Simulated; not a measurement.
**Localised basis functions on SnP3(010) slab with F (97 atoms)**

Wanted: errors and times of a linear-scaling basis for SnP3(010) slab with F (97 atoms). A setting counts as converged where the r.m.s. difference of forces stays under 1 % of the r.m.s. force.

Method: Kohn-Sham DFT, PBE+D3(BJ), PAW (set soft_2), plane waves.

**1. Starting point**

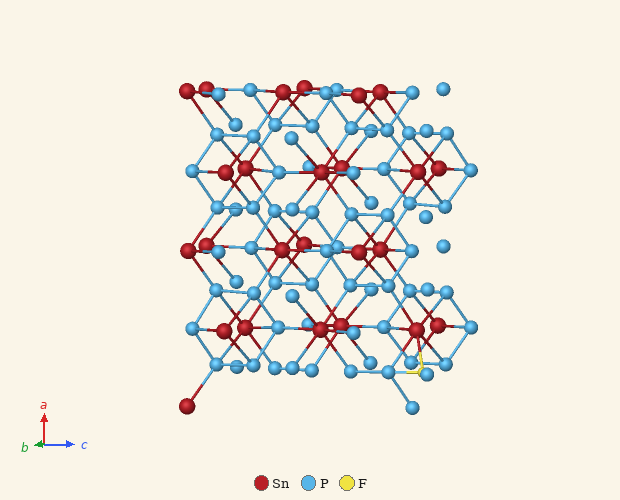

The cell as given, from the side, with the c axis across the page (tin red, phosphorus blue, fluorine yellow). Bonds to atoms that aren't drawn are left out. Some periodic images of atoms are drawn too.

The cell holds 97 atoms: 24 Sn, 72 P and 1 F. Its edges and angles: a = 14.757 Å, b = 10.512 Å, c = 28.602 Å, α = 90.0°, β = 90.0°, γ = 90.0°. It derives from SnP3 (R-3m, COD entry). R-3m (COD entry) SnP3 (cell 7.378, 7.378, 10.51, 90, 90, 120), (010) slab of 2 repeat layers, 2 x 1 surface cells, 16 Å of vacuum; 1 F on top sites; displaced by a Gaussian of 0.03 Å. Regions: slab, 96 atoms (24 Sn and 72 P); F adsorbates, 1 atom (1 F). Vacuum lies along c.

What the set-up can't give: Beside vacuum, support functions can miss their usual error bounds without a warning. The electron count is odd and the run has no spin polarisation, so levels at the top are partly filled by construction. The Brillouin zone is sampled at Γ only, in a cell whose shortest periodic width is 11 Å.

**2. Plane-wave single point**

The first run fixes the reference, at a cutoff of 420 eV.

Input file input.yaml:

```yaml
crystal:
  lattice:
    - [14.757, 0.0, 0.0]
    - [0.0, 10.5125, 0.0]
    - [0.0, 0.0, 28.60232]
  atoms:
    - { symbol: Sn, position: [0.49989, 0.07668, 0.42829] }
    - { symbol: Sn, position: [0.2447, 0.92565, 0.35372] }
    - { symbol: Sn, position: [0.49412, 0.74334, 0.28131] }
    - { symbol: Sn, position: [0.49492, 0.59203, 0.42719] }
    - { symbol: Sn, position: [0.24323, 0.41004, 0.35306] }
    - { symbol: Sn, position: [0.49865, 0.2571, 0.27822] }
    - { symbol: P, position: [0.13186, 0.71781, 0.38793] }
    - { symbol: P, position: [0.2468, 0.72044, 0.2867] }
    - { symbol: P, position: [0.36056, 0.71964, 0.38881] }
    - { symbol: P, position: [0.11259, 0.28734, 0.39406] }
    - { symbol: P, position: [0.38294, 0.27951, 0.39421] }
    - { symbol: P, position: [0.49777, 0.28807, 0.49805] }
    - { symbol: P, position: [0.38176, 0.38015, 0.46229] }
    - { symbol: P, position: [0.49651, 0.38604, 0.36177] }
    - { symbol: P, position: [0.10839, 0.38112, 0.46185] }
    - { symbol: P, position: [0.3581, 0.94732, 0.46857] }
    - { symbol: P, position: [0.13003, 0.95487, 0.46931] }
    - { symbol: P, position: [0.49652, 0.95104, 0.34577] }
    - { symbol: P, position: [0.38, 0.05376, 0.31401] }
    - { symbol: P, position: [0.24586, 0.05118, 0.43383] }
    - { symbol: P, position: [0.11036, 0.05224, 0.31453] }
    - { symbol: P, position: [0.36695, 0.61688, 0.31916] }
    - { symbol: P, position: [0.13106, 0.61318, 0.31931] }
    - { symbol: P, position: [0.24989, 0.61161, 0.42186] }
    - { symbol: Sn, position: [0.24596, 0.08006, 0.6511] }
    - { symbol: Sn, position: [0.49728, 0.92771, 0.57826] }
    - { symbol: Sn, position: [0.24684, 0.74477, 0.50149] }
    - { symbol: Sn, position: [0.24313, 0.59409, 0.65132] }
    - { symbol: Sn, position: [0.49413, 0.41304, 0.57828] }
    - { symbol: Sn, position: [0.2472, 0.2578, 0.50239] }
    - { symbol: P, position: [0.38656, 0.71355, 0.61221] }
    - { symbol: P, position: [0.49646, 0.71802, 0.51028] }
    - { symbol: P, position: [0.11289, 0.71882, 0.61281] }
    - { symbol: P, position: [0.36094, 0.28538, 0.61861] }
    - { symbol: P, position: [0.13255, 0.27885, 0.62022] }
    - { symbol: P, position: [0.24543, 0.28334, 0.72036] }
    - { symbol: P, position: [0.13043, 0.37905, 0.68474] }
    - { symbol: P, position: [0.24747, 0.38257, 0.58222] }
    - { symbol: P, position: [0.35874, 0.38337, 0.68656] }
    - { symbol: P, position: [0.1118, 0.95251, 0.69321] }
    - { symbol: P, position: [0.38167, 0.94814, 0.69367] }
    - { symbol: P, position: [0.24228, 0.95635, 0.57115] }
    - { symbol: P, position: [0.12553, 0.0537, 0.53683] }
    - { symbol: P, position: [0.49642, 0.04576, 0.65809] }
    - { symbol: P, position: [0.35867, 0.04999, 0.53817] }
    - { symbol: P, position: [0.11185, 0.61661, 0.54311] }
    - { symbol: P, position: [0.38525, 0.61966, 0.54255] }
    - { symbol: P, position: [0.49502, 0.62101, 0.6448] }
    - { symbol: Sn, position: [0.99653, 0.07662, 0.42892] }
    - { symbol: Sn, position: [0.74754, 0.92466, 0.35608] }
    - { symbol: Sn, position: [0.00103, 0.74035, 0.27918] }
    - { symbol: Sn, position: [0.99589, 0.58781, 0.42866] }
    - { symbol: Sn, position: [0.74905, 0.4123, 0.35391] }
    - { symbol: Sn, position: [0.99505, 0.2557, 0.2783] }
    - { symbol: P, position: [0.6321, 0.7191, 0.38745] }
    - { symbol: P, position: [0.74676, 0.71426, 0.28602] }
    - { symbol: P, position: [0.85858, 0.72139, 0.38843] }
    - { symbol: P, position: [0.61132, 0.27692, 0.39315] }
    - { symbol: P, position: [0.88459, 0.28265, 0.39433] }
    - { symbol: P, position: [0.99648, 0.27709, 0.49625] }
    - { symbol: P, position: [0.88363, 0.38491, 0.4631] }
    - { symbol: P, position: [0.99727, 0.38141, 0.35981] }
    - { symbol: P, position: [0.61041, 0.38421, 0.46297] }
    - { symbol: P, position: [0.85898, 0.95057, 0.46734] }
    - { symbol: P, position: [0.63298, 0.94939, 0.4687] }
    - { symbol: P, position: [0.99681, 0.94793, 0.3458] }
    - { symbol: P, position: [0.87833, 0.05439, 0.31266] }
    - { symbol: P, position: [0.74615, 0.05244, 0.43546] }
    - { symbol: P, position: [0.60936, 0.05345, 0.31285] }
    - { symbol: P, position: [0.86044, 0.6117, 0.32038] }
    - { symbol: P, position: [0.62937, 0.6165, 0.32118] }
    - { symbol: P, position: [0.74186, 0.61598, 0.42356] }
    - { symbol: Sn, position: [0.74433, 0.07135, 0.65205] }
    - { symbol: Sn, position: [0.99518, 0.91855, 0.57742] }
    - { symbol: Sn, position: [0.74602, 0.73612, 0.5027] }
    - { symbol: Sn, position: [0.74577, 0.59311, 0.65343] }
    - { symbol: Sn, position: [0.99359, 0.41037, 0.57809] }
    - { symbol: Sn, position: [0.74743, 0.25506, 0.50347] }
    [... 13 atom lines left out ...]
    - { symbol: P, position: [0.99548, 0.05144, 0.65812] }
    - { symbol: P, position: [0.86139, 0.0493, 0.53788] }
    - { symbol: P, position: [0.61082, 0.6195, 0.54459] }
    - { symbol: P, position: [0.88386, 0.61319, 0.54399] }
    - { symbol: P, position: [0.99735, 0.6078, 0.6451] }
    - { symbol: F, position: [0.11275, 0.71904, 0.67026] }
kpoints:
  mp_grid: { grid: [1, 1, 1] }
hamiltonian:
  xc: pbe
  dispersion: d3bj
scf:
  occupations: { method: fermi_dirac, width: 0.05 }
output:
  forces: true
  populations: true
  dos:
    method: { smearing: { sigma: 0.15 } }
    de: 0.1
    projected: { site_lists: { F: [F], P: [P], Sn: [Sn], F_adsorbates: [96] } }
  eigenvalues: true
  write_density: true
  write_potential: true
  volumetric_format: npy
```

Run with:

```sh
dft run input.yaml --threads 4 --pin off --max-ram 8192MiB --backend cpu --events-out ev --progress --plain --runs-dir out
```

Numbers of over 12 decimals in the logs are rounded to 6 here.

What it wrote:

```text
Engine: dft, aarch64-unknown-linux-gnu
Pseudopotentials: kind: paw
Pseudopotential: Sn, paw, valence charge 14, recommended cutoff 420 eV (normal), Sn.paw
Pseudopotential: P, paw, valence charge 5, recommended cutoff 420 eV (normal), P.paw
Pseudopotential: F, paw, valence charge 7, recommended cutoff 420 eV (normal), F.paw
[... 5 lines on functional and potentials left out ...]
Crystal: 97 atoms, lattice volume = 4437.163 Å³
Basis set: ecut = 420 eV, 86785 PW (Γ), exchange–correlation on 200×144×384 points (8 copies of the dense FFT grid, shifted against one another)
Bands: 449, of which v1, the nominal top of the filled ones, is band 352 counted from 1 (351 counted from 0)
Symmetry: 1 space group operations
Space group: P1 (ITA 1), of the structure as read, at distance tolerance 1.6e-4 Å
k-points: 1
[... 7 lines on functional and potentials left out ...]
Initial density: superposition of atomic densities (neutral atoms: chi_scale 0, normalization atom), corrected by the library's trained network
Initial wavefunctions: pseudopotential atomic-orbital guess
Functional: x = pbe(κ = 0.804, μ = 0.219515), c = pbe(β = 0.066725)
SCF iter   1: F=—  HF=-199813.294239 eV  |F-HF|=—  |Δ(HF+E_count)|=         —  Δρ=4.08e-3  dr2=1.10e1  ethr=1.77e-3  ⟨swp⟩=8.0  Hψ=2329  notcnv=0  defer=61
preconditioner: auto → LDOS  [metal: Δε(μ)=0.107 eV  Ē_g=8.074 eV  σ=0.050 eV  W_gap=0.45  n_scr=612 (ndim 8)  ℏωp=12.0 eV  f_vac=0.491  D(μ)=31.48/eV (n_scr^D=108)  β→1.0]
SCF iter   2: F=—  HF=-199812.939045 eV  |F-HF|=—  |Δ(HF+E_count)|=   3.55e-1  Δρ=2.31e-3  dr2=1.36e0  ethr=1.56e-3  ⟨swp⟩=2.0  Hψ=528  notcnv=0  defer=62
SCF iter   3: F=—  HF=-199812.830541 eV  |F-HF|=—  |Δ(HF+E_count)|=   1.09e-1  Δρ=7.51e-4  dr2=2.12e-1  ethr=1.94e-4  ⟨swp⟩=3.0  Hψ=521  notcnv=0  defer=72
SCF iter   4: F=—  HF=-199812.821067 eV  |F-HF|=—  |Δ(HF+E_count)|=   9.47e-3  Δρ=2.61e-4  dr2=2.08e-2  ethr=3.02e-5  ⟨swp⟩=2.0  Hψ=458  notcnv=0  defer=72
SCF iter   5: F=—  HF=-199812.820212 eV  |F-HF|=—  |Δ(HF+E_count)|=   8.55e-4  Δρ=1.03e-4  dr2=1.38e-3  ethr=2.95e-6  ⟨swp⟩=2.0  Hψ=507  notcnv=0  defer=72
SCF iter   6: F=—  HF=-199812.820248 eV  |F-HF|=—  |Δ(HF+E_count)|=   3.68e-5  Δρ=4.99e-5  dr2=3.11e-4  ethr=1.96e-7  ⟨swp⟩=2.0  Hψ=607  notcnv=0  defer=72
SCF iter   7: F=—  HF=-199812.820299 eV  |F-HF|=—  |Δ(HF+E_count)|=   5.08e-5  Δρ=2.45e-5  dr2=7.89e-5  ethr=4.42e-8  ⟨swp⟩=2.0  Hψ=562  notcnv=0  defer=72
SCF iter   8: F=—  HF=-199812.820917 eV  |F-HF|=—  |Δ(HF+E_count)|=   6.18e-4  Δρ=1.04e-5  dr2=1.41e-5  ethr=1.12e-8  ⟨swp⟩=2.0  Hψ=801  notcnv=0  defer=72
SCF iter   9: F=—  HF=-199812.820920 eV  |F-HF|=—  |Δ(HF+E_count)|=   2.95e-6  Δρ=4.89e-6  dr2=2.81e-6  ethr=2.01e-9  ⟨swp⟩=2.0  Hψ=516  notcnv=0  defer=72
SCF iter  10: F=—  HF=-199812.820921 eV  |F-HF|=—  |Δ(HF+E_count)|=   1.25e-6  Δρ=1.99e-6  dr2=4.59e-7  ethr=4.00e-10  ⟨swp⟩=2.0  Hψ=738  notcnv=0  defer=72
SCF iter  11: F=—  HF=-199812.820922 eV  |F-HF|=—  |Δ(HF+E_count)|=   3.79e-7  Δρ=1.02e-6  dr2=1.14e-7  ethr=1.42e-11  ⟨swp⟩=25.0  Hψ=4680  notcnv=0
SCF iter  12: F=-199812.820922 eV  HF=-199812.820922 eV  |F-HF|=4.61e-8  |Δ(HF+E_count)|=   1.55e-7  Δρ=4.23e-7  dr2=1.87e-8  ethr=1.42e-11  ⟨swp⟩=10.0  Hψ=2896  notcnv=0
SCF 1 converged in 12 iterations: F = -199812.820922 eV  dr2 = 1.87e-8
  greatest PAW one-centre occupation: 0.992 electrons in one spin orbital (limit 2), on the Sn atom at site 27 (counted from 0), in its partial waves of l = 2
WARN: The output density's exchange-correlation potential varies sharply where the density is thin. Do not read a vacuum level from v_tot or v_xc, or from such a field of the output density. On a cell that repeats whose density bears no net charge and no dipole along the vacuum's axis use v_es (v_loc + v_h of the components); [...]
SCF converged after 12 iterations
Free energy (F): -199812.820922 eV
Harris-Foulkes:  -199812.820922 eV  (|F-HF|=4.61e-8)
Internal energy: -199812.517355 eV  (E = F + TS)
E sigma→0 (E₀):  -199812.669138 eV
Entropy (-TS):   -0.303567 eV (-3.130 meV/atom)
Fermi energy:    1.263756 eV
--- Per-component energies (eV) ---
  E_band       = -6986.949796
  E_kinetic    = 9687.634117
  E_local      = -444011.421018  (includes V_loc(G=0)·N_el)
  E_nonlocal   = 1741.271651
  E_hartree    = 220730.186159
  E_xc         = -13649.778974
  E_vxc        = -6729.939931  (∫ρ·V_xc dr)
  E_paw        = -140465.392039  (= ΣΔE_a)
  E_vpaw       = -9134.857739  (= ΣTr[D̂ρ^β])
  E_aug_tail   = 0.002287  (compensation charges beyond the density's cutoff)
  E_ewald      = 166185.330127
  E_disp       = -30.349665  (pairwise vdW)
  E_smearing   = -0.303567  (= −TS)
  E_closure    = -0.000000  (closes the sum)
  Σ components = -199812.820922   (vs F -199812.820922, Δ=0.00e0)
--- Forces (eV/Å), atoms counted from 1 ---
  atom   1  Sn    -0.29984343    -0.14025703     0.08818023
  atom   2  Sn     0.07119043     0.16374343    -0.60453192
  atom   3  Sn     0.46955446     0.89905981    -0.45703998
  atom   4  Sn     0.16658993     0.11851440     0.20392610
  atom   5  Sn     0.56684715    -0.12533528    -0.08258351
  atom   6  Sn    -0.06500810    -0.85402281     0.78120056
  atom   7  P     -0.14818365    -0.70860026    -0.06322584
  atom   8  P      0.18237936    -0.20250039     0.20062241
  atom   9  P      0.46562773    -0.44014381    -0.51541479
  atom  10  P     -0.18352025    -0.75607656     0.01371871
  atom  11  P     -0.19099817    -0.05835818     0.04341568
  atom  12  P     -0.20019369    -0.18909472    -0.05282563
  atom  13  P      0.04284643     0.25666129     0.14154950
  atom  14  P      0.10056726    -0.22088097    -0.07517187
[...]
atom  96  P     -1.75345406    -0.73540689    -1.86633976
  atom  97  F      0.82528449     1.73423375     5.31242174
  max |Σ_I F_I| component: 9.84e-6 eV/Å
--- Band table (eV) ---
  k-point 0: bands = ["-25.3463", "-20.6178", "-20.6079", "-20.5755", [... 433 levels ...], "4.8029", "4.8315", "4.8942", "4.9297", "4.9860", "4.9984", "5.0306", "5.0505", "5.0783", "5.1121", "5.1375", "5.1981"]
--- Löwdin populations: 97 sites ---
  site symbol       q [e]
     0     Sn     13.6706
     1     Sn     13.6209
     2     Sn     13.7134
[...]
96      F      7.4082
  spilling = 0.008314 (of n_electrons = 703.000000)
```

Run time: 3 min. Hardware: 4 threads of Arm Neoverse N1, shared host; peak memory 5.3 GiB.

The program notes that the exchange-correlation potential is rough where the density is thin.

Numbers from this run:

```
free energy                             : -199812.8209 eV
free energy per atom                    : -2059.9260 eV/atom
SCF cycles                              : 12
r.m.s. force component                  : 0.6127 eV/Å
longest force                           : 5.649 eV/Å
Fermi energy                            : 1.264 eV
levels partly filled by over 2 per cent : 7
spilling of the projection              : 0.008314
```

The r.m.s. force component of 0.61 eV/Å sets the scale for the differences below.

**3. Support functions medium**

With localised support functions most steps grow linearly with size, though the diagonalisation grows faster unless the density matrix is cut; this run measures error and cost at this size.

This step: Kohn-Sham DFT, PBE+D3(BJ), PAW (set soft_2), localised support functions (medium).

input.yaml, the sections that differ from step 2:

```yaml
scf:
  occupations: { method: fermi_dirac, width: 0.05 }
  eigensolver: { kind: { support_functions: { accuracy: medium } } }
  mixing: { beta: 0.2 }
  max_iter: 150
output:
  forces: true
# crystal, kpoints, hamiltonian: as in step 2
```

What it wrote:

```text
Warning: scf.eigensolver.kind.support_functions: disabling space-group detection — the functions' gradient is summed over unrotated k-points, so no spatial operation reduces the k-mesh or symmetrises the density; time reversal is kept, so that k and −k are solved as one point where they differ and the mesh holds both, and exact exchange and, on two spinor components, a DFT+U term hold to it where the run has them: [...]
Warning: basis.ecutwfc = 631 eV, auto-derived: no grid that the accuracy of the support functions lays serves the files at the lower one that their records recommend; a deck with other species or settings can derive another value
settings of this run that can trade accuracy for cost: scf.eigensolver.kind.support_functions [...]
Engine: dft, aarch64-unknown-linux-gnu
Pseudopotentials: kind: paw
Pseudopotential: Sn, paw, valence charge 14, recommended cutoff 420 eV (normal), Sn.paw
Pseudopotential: P, paw, valence charge 5, recommended cutoff 420 eV (normal), P.paw
Pseudopotential: F, paw, valence charge 7, recommended cutoff 420 eV (normal), F.paw
[... 5 lines on functional and potentials left out ...]
Error: memory limit exceeded: the `scf loop` phase needs 8.11 GiB against the run's memory maximum of 8.00 GiB; largest carriers: support functions 5.00 GiB, ion tables 0.97 GiB, density mixer 0.90 GiB, unmodelled-tail allowance 0.36 GiB, iteration grids 0.30 GiB; this run sums exchange and correlation above basis.xc_grid: [...]
with nothing else changed it takes a maximum of at least 8.11 GiB, with nothing to spare, and 8.92 GiB leaves up to a tenth: --max-ram 8.92GiB where that set the maximum, else more of the term that did, and with no share typed, where 8.92 GiB is over 0.88 of the host's memory or its container's limit, [...]
```

The job ended after 9.6 s (4 threads; peak memory 0.6 GiB).

The input was rejected at the start.

The program's message: “Error: memory limit exceeded: the `scf loop` phase needs 8.11 GiB against the run's memory maximum of 8.00 GiB; largest carriers: support functions 5.00 GiB, ion tables 0.97 GiB, density mixer 0.90 Gi …”

The refusal is over memory: the job needs 8.11 GiB where 8.00 GiB were allowed.

**4. Support functions medium**

After the refusal for memory the run is tried again with basis.xc_grid typed, in the hope of saving memory. Against the reference, the basis becomes support functions and the exchange-correlation grid changes.

input.yaml: that of step 3 with these lines changed.

```diff
@@ -19 +19,3 @@
   forces: true
+basis:
+  xc_grid: 1
```

What it wrote:

```text
Warning: scf.eigensolver.kind.support_functions: disabling space-group detection — the functions' gradient is summed over unrotated k-points, so no spatial operation reduces the k-mesh or symmetrises the density; time reversal is kept, so that k and −k are solved as one point where they differ and the mesh holds both, and exact exchange and, on two spinor components, a DFT+U term hold to it where the run has them: [...]
Warning: basis.ecutwfc = 631 eV, auto-derived: no grid that the accuracy of the support functions lays serves the files at the lower one that their records recommend; a deck with other species or settings can derive another value
Warning: support functions under the default level of basis.xc_grid: at basis.xc_grid: 1 exchange and correlation are summed on fewer points, where forces can miss the bounds of the functions' level; take no difference of energies between a run at 1 and one at another level, and run at basis.xc_grid: [...]
settings of this run that can trade accuracy for cost: scf.eigensolver.kind.support_functions [...]
Engine: dft, aarch64-unknown-linux-gnu
Pseudopotentials: kind: paw
Pseudopotential: Sn, paw, valence charge 14, recommended cutoff 420 eV (normal), Sn.paw
Pseudopotential: P, paw, valence charge 5, recommended cutoff 420 eV (normal), P.paw
Pseudopotential: F, paw, valence charge 7, recommended cutoff 420 eV (normal), F.paw
[... 5 lines on functional and potentials left out ...]
Error: memory limit exceeded: the `scf loop` phase needs 8.03 GiB against the run's memory maximum of 8.00 GiB; largest carriers: support functions 5.00 GiB, density mixer 0.90 GiB, iteration grids 0.69 GiB, ion tables 0.65 GiB, unmodelled-tail allowance 0.36 GiB; wavefunction blocks cannot be spilled: a run on support functions holds no wavefunction block
with nothing else changed it takes a maximum of at least 8.03 GiB, with nothing to spare, and 8.83 GiB leaves up to a tenth: --max-ram 8.83GiB where that set the maximum, else more of the term that did, and with no share typed, where 8.83 GiB is over 0.88 of the host's memory or its container's limit, [...]
```

The job ended after 9.7 s (4 threads; peak memory 0.64 GiB).

The input was rejected at the start.

The program's message: “Error: memory limit exceeded: the `scf loop` phase needs 8.03 GiB against the run's memory maximum of 8.00 GiB; largest carriers: support functions 5.00 GiB, density mixer 0.90 GiB, iteration grids 0. …”

The refusal is over memory: the job needs 8.03 GiB where 8.00 GiB were allowed.

(Part 1 of 3 ends here.)

[Logs are printed without paths, hosts, clocks, repeated set-up lines and the standing remarks that a program may print on its own settings, such as how far it seeks lower states.]

[Hosts, paths, dates, database ids (printed as entryN), source tags and the programs' standing remarks are cut or masked in the printed files.]
